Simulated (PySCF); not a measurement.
# Energy and gradient calculation of C$_{2}$H$_{8}$OSSi

- system: C$_{2}$H$_{8}$OSSi, SMILES [SiH3]OCCS
- method: PBE0/def2-SVP, RKS (PySCF 2.14.0)

The geometry comes from this level: PBE0-D4/def2-TZVP. Figures and captions count atoms from 1; the log counts them from 0 in places.

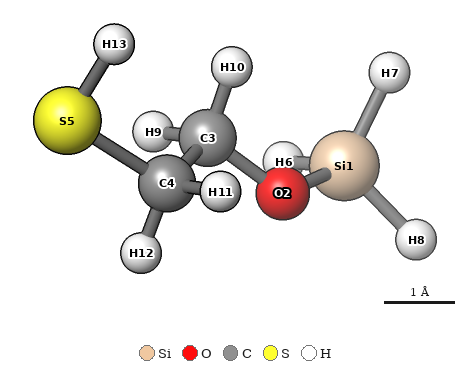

**Figure 1.** The structure as given in the input (ball-and-stick view, seen at a tilt; atoms are numbered from 1 in the order of the input).

The input (job.py):
```python
# [SiH3]OCCS
import pyscf.grad
from pyscf import gto, dft

mol = gto.M(
    atom=[
    ('Si', (-1.877700, -0.341700, 1.391400)),
    ('O', (-0.629300, -0.705800, 0.384300)),
    ('C', (0.305100, 0.259900, -0.048600)),
    ('C', (1.311100, -0.414100, -0.954100)),
    ('S', (2.594700, 0.718700, -1.528800)),
    ('H', (-1.373000, 0.188000, 2.688600)),
    ('H', (-2.761000, 0.691200, 0.781400)),
    ('H', (-2.625800, -1.601500, 1.602900)),
    ('H', (0.824600, 0.713400, 0.804600)),
    ('H', (-0.202900, 1.067100, -0.593700)),
    ('H', (0.811200, -0.887600, -1.799900)),
    ('H', (1.837200, -1.196600, -0.403200)),
    ('H', (1.806200, 1.474400, -2.310200)),
],
    max_memory=1860,
    verbose=4,
    spin=0,
    basis='def2-svp',
)

ks = dft.RKS(mol, xc='pbe0')
ks.grids.level = 5
ks.conv_tol = 1e-10
ks.kernel()
if not ks.converged:
    ks = ks.newton().run(ks.mo_coeff, ks.mo_occ)

energy = ks.e_tot
print(f'total energy: {energy:.8f} hartree')
grad = ks.Gradients().kernel()
ks.analyze()
```

Launched with:
```bash
OMP_NUM_THREADS=1 python job.py
```

What the program printed:
```
PySCF version 2.14.0

[INPUT] num. atoms = 13
[INPUT] num. electrons = 58
[INPUT] charge = 0
[INPUT] spin (= nelec alpha-beta = 2S) = 0
[INPUT] symmetry False subgroup None
[INPUT] Mole.unit = angstrom
[INPUT] Symbol           X                Y                Z      unit          X                Y                Z       unit  Magmom
[INPUT]  1 Si    -1.877700000000  -0.341700000000   1.391400000000 AA   -3.548338744096  -0.645719416764   2.629364929720 Bohr   0.0
[INPUT]  2 O     -0.629300000000  -0.705800000000   0.384300000000 AA   -1.189204650189  -1.333768698718   0.726221749670 Bohr   0.0
[INPUT]  3 C      0.305100000000   0.259900000000  -0.048600000000 AA    0.576555440605   0.491139819774  -0.091840689654 Bohr   0.0
[INPUT]  4 C      1.311100000000  -0.414100000000  -0.954100000000 AA    2.477619921917  -0.782535588182  -1.802987695448 Bohr   0.0
[INPUT]  5 S      2.594700000000   0.718700000000  -1.528800000000 AA    4.903272375409   1.358146165725  -2.889013299235 Bohr   0.0
[INPUT]  6 H     -1.373000000000   0.188000000000   2.688600000000 AA   -2.594593969028   0.355268511418   5.080717658506 Bohr   0.0
[INPUT]  7 H     -2.761000000000   0.691200000000   0.781400000000 AA   -5.217533829924   1.306178697299   1.476631993735 Bohr   0.0
[INPUT]  8 H     -2.625800000000  -1.601500000000   1.602900000000 AA   -4.962042857883  -3.026396388491   3.029042005065 Bohr   0.0
[INPUT]  9 H      0.824600000000   0.713400000000   0.804600000000 AA    1.558268162316   1.348130617265   1.520473639825 Bohr   0.0
[INPUT] 10 H     -0.202900000000   1.067100000000  -0.593700000000 AA   -0.383425430674   2.016526747523  -1.121930400154 Bohr   0.0
[INPUT] 11 H      0.811200000000  -0.887600000000  -1.799900000000 AA    1.532945832247  -1.677320908164  -3.401318051605 Bohr   0.0
[INPUT] 12 H      1.837200000000  -1.196600000000  -0.403200000000 AA    3.471804836051  -2.261246280655  -0.761937573425 Bohr   0.0
[INPUT] 13 H      1.806200000000   1.474400000000  -2.310200000000 AA    3.413223326189   2.786212198059  -4.365645292970 Bohr   0.0

nuclear repulsion = 281.072142314237
number of shells = 58
number of NR pGTOs = 200
number of NR cGTOs = 118
basis = def2-svp
ecp = {}

******** <class 'pyscf.dft.rks.RKS'> ********
method = RKS
initial guess = minao
damping factor = 0
level_shift factor = 0
DIIS = <class 'pyscf.scf.diis.CDIIS'>
diis_start_cycle = 1
diis_space = 8
diis_damp = 0
SCF conv_tol = 1e-10
SCF conv_tol_grad = None
SCF max_cycles = 50
direct_scf = True
direct_scf_tol = 1e-13
XC library pyscf.dft.libxc version 7.0.0
    S. Lehtola, C. Steigemann, M. J.T. Oliveira, and M. A.L. Marques.,  SoftwareX 7, 1–5 (2018)
XC functionals = pbe0
radial grids:
    Treutler-Ahlrichs [JCP 102, 346 (1995); DOI:10.1063/1.469408] (M4) radial grids

becke partition: Becke, JCP 88, 2547 (1988); DOI:10.1063/1.454033
pruning grids: <function nwchem_prune>
grids dens level: 5
symmetrized grids: False
atomic radii adjust function: <function treutler_atomic_radii_adjust>
small_rho_cutoff = 0
Set gradient conv threshold to 1e-05
Initial guess from minao.
tot grids = 403856
init E= -843.437004376576
  HOMO = -0.285224805435491  LUMO = -0.0368638911942138  gap/eV = 6.75824
cycle= 1 E= -843.099004697073  delta_E= 0.338  |g|= 0.613  |ddm|= 3.42
  HOMO = -0.184058041233674  LUMO = 0.0305872824974234  gap/eV = 5.84080
cycle= 2 E= -842.981112498824  delta_E= 0.118  |g|= 0.992  |ddm|= 1.62
  HOMO = -0.24419776661198  LUMO = 0.0216821461259551  gap/eV = 7.23496
cycle= 3 E= -843.172380284879  delta_E= -0.191  |g|= 0.0672  |ddm|=  1.1
  HOMO = -0.257064508468352  LUMO = 0.0221922638786425  gap/eV = 7.59896
cycle= 4 E= -843.173358433935  delta_E= -0.000978  |g|= 0.0234  |ddm|= 0.123
  HOMO = -0.25254782070511  LUMO = 0.0219144391629125  gap/eV = 7.46850
cycle= 5 E= -843.173510768647  delta_E= -0.000152  |g|= 0.00466  |ddm|= 0.0391
  HOMO = -0.252651826551312  LUMO = 0.0220361050268774  gap/eV = 7.47464
cycle= 6 E= -843.173516039464  delta_E= -5.27e-06  |g|= 0.00131  |ddm|= 0.00584
  HOMO = -0.25280854420386  LUMO = 0.0220358279724793  gap/eV = 7.47890
cycle= 7 E= -843.17351645549  delta_E= -4.16e-07  |g|= 0.000251  |ddm|= 0.00152
  HOMO = -0.252798482951882  LUMO = 0.0220467140842797  gap/eV = 7.47892
cycle= 8 E= -843.173516471466  delta_E= -1.6e-08  |g|= 8.5e-05  |ddm|= 0.000432
  HOMO = -0.252792604982155  LUMO = 0.0220440494832066  gap/eV = 7.47869
cycle= 9 E= -843.173516473465  delta_E= -2e-09  |g|= 2.59e-05  |ddm|= 0.000139
  HOMO = -0.252792894508235  LUMO = 0.0220436438067644  gap/eV = 7.47868
cycle= 10 E= -843.17351647363  delta_E= -1.64e-10  |g|= 4.77e-06  |ddm|= 2.71e-05
  HOMO = -0.252793110574983  LUMO = 0.0220437223759866  gap/eV = 7.47869
cycle= 11 E= -843.173516473638  delta_E= -7.96e-12  |g|= 7.81e-07  |ddm|= 6.54e-06
  HOMO = -0.252793049882129  LUMO = 0.0220437260891564  gap/eV = 7.47869
```

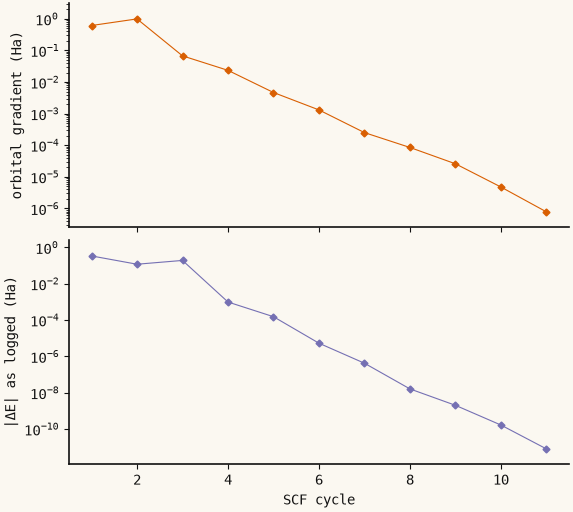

**Figure 2.** Convergence of the self-consistent field: orbital gradient and size of the energy change against the SCF cycle. The residual falls almost steadily, with no more than small rises.

```
Extra cycle  E= -843.173516473637  delta_E= 4.55e-13  |g|= 6.45e-07  |ddm|= 2.02e-06
converged SCF energy = -843.173516473637
total energy: -843.17351647 hartree

******** <class 'pyscf.grad.rks.Gradients'> for <class 'pyscf.dft.rks.RKS'> ********
unit = Eh/Bohr
grid_response = False
--------------- RKS gradients ---------------
         x                y                z
0 Si     0.0087683871    -0.0011144019    -0.0067853224
1 O    -0.0120974873    -0.0002035667     0.0088718421
2 C     0.0035233598     0.0104207287    -0.0000378044
3 C     0.0002043357    -0.0058417596    -0.0014316818
4 S    -0.0061489895    -0.0000592300    -0.0010602413
5 H    -0.0006738758    -0.0009306511    -0.0027879306
6 H     0.0021019420    -0.0019402462     0.0010295743
7 H     0.0017393616     0.0019569453    -0.0007441976
8 H    -0.0031377945    -0.0029312675    -0.0041001108
9 H     0.0022161373    -0.0047207033     0.0028850084
10 H     0.0032649388     0.0032660317     0.0043727194
11 H    -0.0022901553     0.0043687541    -0.0028046567
12 H     0.0025356069    -0.0022678189     0.0025836223
----------------------------------------------
**** SCF Summaries ****
Total Energy =                        -843.173516473637164
Nuclear Repulsion Energy =             281.072142314237169
One-electron Energy =                -1720.984551141739530
Two-electron Energy =                  596.738892353865140
Two-electron Coulomb Energy =          665.364517701640693
DFT Exchange-Correlation Energy =      -68.625625347775525
HOMO-LUMO gap [eV] =                     7.478689603446910
**** MO energy ****
MO #1   energy= -89.0014809075963  occ= 2
MO #2   energy= -66.2617228296319  occ= 2
MO #3   energy= -19.2166470043176  occ= 2
MO #4   energy= -10.2963848559606  occ= 2
MO #5   energy= -10.2660254040358  occ= 2
MO #6   energy= -8.00275906640142  occ= 2
MO #7   energy= -5.94526546539777  occ= 2
MO #8   energy= -5.94162956339782  occ= 2
MO #9   energy= -5.93468508546735  occ= 2
MO #10  energy= -5.35254106739089  occ= 2
MO #11  energy= -3.69134307480455  occ= 2
MO #12  energy= -3.68893648239897  occ= 2
MO #13  energy= -3.6887699254144   occ= 2
MO #14  energy= -1.04271455274832  occ= 2
MO #15  energy= -0.826226116384737 occ= 2
MO #16  energy= -0.717524173399017 occ= 2
MO #17  energy= -0.627933483338582 occ= 2
MO #18  energy= -0.571821070841164 occ= 2
MO #19  energy= -0.513282409903195 occ= 2
MO #20  energy= -0.478217340295288 occ= 2
MO #21  energy= -0.464267479815262 occ= 2
MO #22  energy= -0.435721554035529 occ= 2
MO #23  energy= -0.399863046657118 occ= 2
MO #24  energy= -0.374568633114911 occ= 2
MO #25  energy= -0.364670782193404 occ= 2
MO #26  energy= -0.345611317605779 occ= 2
MO #27  energy= -0.329477608029987 occ= 2
MO #28  energy= -0.302090251593373 occ= 2
MO #29  energy= -0.252793049882129 occ= 2
MO #30  energy= 0.0220437260891564 occ= 0
MO #31  energy= 0.0385448276981672 occ= 0
MO #32  energy= 0.0770304531498254 occ= 0
MO #33  energy= 0.0818515642348139 occ= 0
MO #34  energy= 0.0882314074926955 occ= 0
MO #35  energy= 0.100460577295157  occ= 0
MO #36  energy= 0.114457123463802  occ= 0
MO #37  energy= 0.119567711478927  occ= 0
MO #38  energy= 0.126798763374004  occ= 0
MO #39  energy= 0.156885824288097  occ= 0
MO #40  energy= 0.179509385978     occ= 0
MO #41  energy= 0.234470018445245  occ= 0
MO #42  energy= 0.256990271796508  occ= 0
MO #43  energy= 0.326777509744361  occ= 0
MO #44  energy= 0.330833774121316  occ= 0
MO #45  energy= 0.359521877372361  occ= 0
MO #46  energy= 0.400199727203251  occ= 0
MO #47  energy= 0.422052007073636  occ= 0
MO #48  energy= 0.443987986983371  occ= 0
MO #49  energy= 0.458235032598488  occ= 0
MO #50  energy= 0.46175397231466   occ= 0
MO #51  energy= 0.465310117485453  occ= 0
MO #52  energy= 0.508344195003287  occ= 0
MO #53  energy= 0.522206413181681  occ= 0
MO #54  energy= 0.5617220137012    occ= 0
MO #55  energy= 0.57048222837207   occ= 0
MO #56  energy= 0.578547874194014  occ= 0
MO #57  energy= 0.600505343378265  occ= 0
MO #58  energy= 0.618249189739817  occ= 0
MO #59  energy= 0.647566144071656  occ= 0
MO #60  energy= 0.663337958484082  occ= 0
MO #61  energy= 0.667487140464866  occ= 0
MO #62  energy= 0.681520976466002  occ= 0
MO #63  energy= 0.705086556402291  occ= 0
MO #64  energy= 0.733163896633321  occ= 0
MO #65  energy= 0.74366937928336   occ= 0
MO #66  energy= 0.781494248839023  occ= 0
MO #67  energy= 0.785635446205809  occ= 0
MO #68  energy= 0.828322944891795  occ= 0
MO #69  energy= 0.860876482792405  occ= 0
MO #70  energy= 0.90853823014832   occ= 0
MO #71  energy= 0.935940201432095  occ= 0
MO #72  energy= 0.945256756228211  occ= 0
MO #73  energy= 0.967475308924517  occ= 0
MO #74  energy= 1.05754943167196   occ= 0
MO #75  energy= 1.13436710612789   occ= 0
MO #76  energy= 1.14159367782714   occ= 0
MO #77  energy= 1.17318224375509   occ= 0
MO #78  energy= 1.20522120074512   occ= 0
MO #79  energy= 1.28432464072247   occ= 0
MO #80  energy= 1.35561028264558   occ= 0
MO #81  energy= 1.3797775197345    occ= 0
MO #82  energy= 1.46546809196456   occ= 0
MO #83  energy= 1.49947927208195   occ= 0
MO #84  energy= 1.53388773578618   occ= 0
MO #85  energy= 1.56580064004987   occ= 0
MO #86  energy= 1.5883215042698    occ= 0
MO #87  energy= 1.61532728318454   occ= 0
MO #88  energy= 1.6830579609236    occ= 0
MO #89  energy= 1.69970727300893   occ= 0
MO #90  energy= 1.71479049743004   occ= 0
MO #91  energy= 1.73849213215249   occ= 0
MO #92  energy= 1.75425919028887   occ= 0
MO #93  energy= 1.77191360216121   occ= 0
MO #94  energy= 1.82756359861337   occ= 0
MO #95  energy= 1.83647450720095   occ= 0
MO #96  energy= 1.88881028257044   occ= 0
MO #97  energy= 1.90889127865014   occ= 0
MO #98  energy= 1.94990505036124   occ= 0
MO #99  energy= 2.00571500831164   occ= 0
MO #100 energy= 2.02708761240867   occ= 0
MO #101 energy= 2.03527658928796   occ= 0
MO #102 energy= 2.19348426630507   occ= 0
MO #103 energy= 2.20223921050839   occ= 0
MO #104 energy= 2.23005934252021   occ= 0
MO #105 energy= 2.23596804170813   occ= 0
MO #106 energy= 2.38362244304248   occ= 0
MO #107 energy= 2.3980515302039    occ= 0
MO #108 energy= 2.47700217161117   occ= 0
MO #109 energy= 2.50942599897718   occ= 0
MO #110 energy= 2.68376051758131   occ= 0
MO #111 energy= 2.7029101993358    occ= 0
MO #112 energy= 2.82429355234982   occ= 0
MO #113 energy= 2.90954629492468   occ= 0
MO #114 energy= 2.951499840787     occ= 0
MO #115 energy= 2.95925960334749   occ= 0
MO #116 energy= 3.10107842549881   occ= 0
MO #117 energy= 3.20563670352711   occ= 0
MO #118 energy= 3.38721687280478   occ= 0
 ** Mulliken pop on meta-lowdin orthogonal AOs  **
 ** Mulliken pop  **
pop of  0 Si 1s           1.99999
pop of  0 Si 2s           1.99984
pop of  0 Si 3s           1.03487
pop of  0 Si 4s           0.00807
pop of  0 Si 2px          1.99987
pop of  0 Si 2py          1.99989
pop of  0 Si 2pz          1.99988
pop of  0 Si 3px          0.62318
pop of  0 Si 3py          0.83017
pop of  0 Si 3pz          0.70374
pop of  0 Si 4px          0.01063
pop of  0 Si 4py          0.01124
pop of  0 Si 4pz          0.01165
pop of  0 Si 3dxy         0.01143
pop of  0 Si 3dyz         0.00598
pop of  0 Si 3dz^2        0.01194
pop of  0 Si 3dxz         0.00778
pop of  0 Si 3dx2-y2      0.00530
pop of  1 O 1s            1.99994
pop of  1 O 2s            1.60047
pop of  1 O 3s            0.00282
pop of  1 O 2px           1.56443
pop of  1 O 2py           1.66972
pop of  1 O 2pz           1.75380
pop of  1 O 3px           0.00302
pop of  1 O 3py           0.00307
pop of  1 O 3pz           0.00383
pop of  1 O 3dxy          0.00154
pop of  1 O 3dyz          0.00111
pop of  1 O 3dz^2         0.00071
pop of  1 O 3dxz          0.00122
pop of  1 O 3dx2-y2       0.00090
pop of  2 C 1s            1.99987
pop of  2 C 2s            0.98178
pop of  2 C 3s            0.00440
pop of  2 C 2px           0.93896
pop of  2 C 2py           0.94497
pop of  2 C 2pz           1.06567
pop of  2 C 3px           0.00455
pop of  2 C 3py           0.00681
pop of  2 C 3pz           0.00453
pop of  2 C 3dxy          0.00265
pop of  2 C 3dyz          0.00193
pop of  2 C 3dz^2         0.00112
pop of  2 C 3dxz          0.00198
pop of  2 C 3dx2-y2       0.00132
pop of  3 C 1s            1.99986
pop of  3 C 2s            1.02785
pop of  3 C 3s            0.00315
pop of  3 C 2px           1.01931
pop of  3 C 2py           1.05592
pop of  3 C 2pz           1.09662
pop of  3 C 3px           0.00406
pop of  3 C 3py           0.00325
pop of  3 C 3pz           0.00300
pop of  3 C 3dxy          0.00226
pop of  3 C 3dyz          0.00129
pop of  3 C 3dz^2         0.00091
pop of  3 C 3dxz          0.00157
pop of  3 C 3dx2-y2       0.00046
pop of  4 S 1s            2.00000
pop of  4 S 2s            1.99985
pop of  4 S 3s            1.70814
pop of  4 S 4s            0.00563
pop of  4 S 2px           1.99989
pop of  4 S 2py           1.99989
pop of  4 S 2pz           1.99992
pop of  4 S 3px           1.39273
pop of  4 S 3py           1.34597
pop of  4 S 3pz           1.60269
pop of  4 S 4px           0.00223
pop of  4 S 4py           0.00617
pop of  4 S 4pz           0.00449
pop of  4 S 3dxy          0.00803
pop of  4 S 3dyz          0.00375
pop of  4 S 3dz^2         0.00194
pop of  4 S 3dxz          0.00539
pop of  4 S 3dx2-y2       0.00265
pop of  5 H 1s            1.11363
pop of  5 H 2s            0.00417
pop of  5 H 2px           0.00071
pop of  5 H 2py           0.00047
pop of  5 H 2pz           0.00278
pop of  6 H 1s            1.11496
pop of  6 H 2s            0.00412
pop of  6 H 2px           0.00125
pop of  6 H 2py           0.00181
pop of  6 H 2pz           0.00089
pop of  7 H 1s            1.08884
pop of  7 H 2s            0.00386
pop of  7 H 2px           0.00089
pop of  7 H 2py           0.00292
pop of  7 H 2pz           0.00008
pop of  8 H 1s            0.89636
pop of  8 H 2s            0.00932
pop of  8 H 2px           0.00042
pop of  8 H 2py           0.00035
pop of  8 H 2pz           0.00086
pop of  9 H 1s            0.90599
pop of  9 H 2s            0.00813
pop of  9 H 2px           0.00049
pop of  9 H 2py           0.00077
pop of  9 H 2pz           0.00033
pop of  10 H 1s           0.87350
pop of  10 H 2s           0.00976
pop of  10 H 2px          0.00026
pop of  10 H 2py          0.00035
pop of  10 H 2pz          0.00076
pop of  11 H 1s           0.86533
pop of  11 H 2s           0.00991
pop of  11 H 2px          0.00022
pop of  11 H 2py          0.00077
pop of  11 H 2pz          0.00029
pop of  12 H 1s           0.90770
pop of  12 H 2s           0.00908
pop of  12 H 2px          0.00183
pop of  12 H 2py          0.00202
pop of  12 H 2pz          0.00239
 ** Mulliken atomic charges  **
charge of    0Si =      0.72455
charge of    1O =     -0.60657
charge of    2C =      0.03945
charge of    3C =     -0.21951
charge of    4S =     -0.08936
charge of    5H =     -0.12177
charge of    6H =     -0.12302
charge of    7H =     -0.09659
charge of    8H =      0.09270
charge of    9H =      0.08430
charge of   10H =      0.11537
charge of   11H =      0.12347
charge of   12H =      0.07699
Dipole moment(X, Y, Z, Debye): -1.01548,  0.55609, -0.14200
```

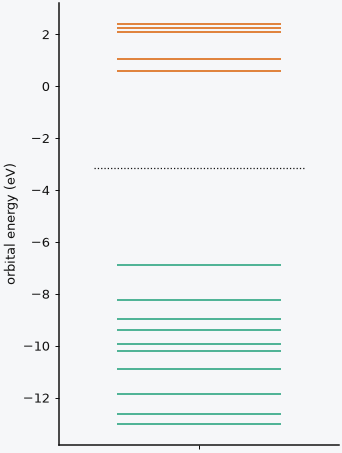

**Figure 3.** Orbital energies near the frontier; the dotted line parts filled from empty levels, and levels within 0.02 eV of each other stand side by side. Highest filled −6.88 eV, lowest empty 0.60 eV, 7.48 eV apart.

Summary:

- outcome: converged
- total energy: −843.173516 hartree
- basis functions: 118
- largest force: 0.772 eV/Å
- HOMO: −6.88 eV
- LUMO: 0.60 eV
- dipole moment: 1.17 D
- hardware: 1 thread of Intel Xeon @ 2.50GHz (Skylake/Cascade Lake), 189 GiB of memory available, shared host
- wall time: 3.1 min
- peak memory: 1.2 GiB
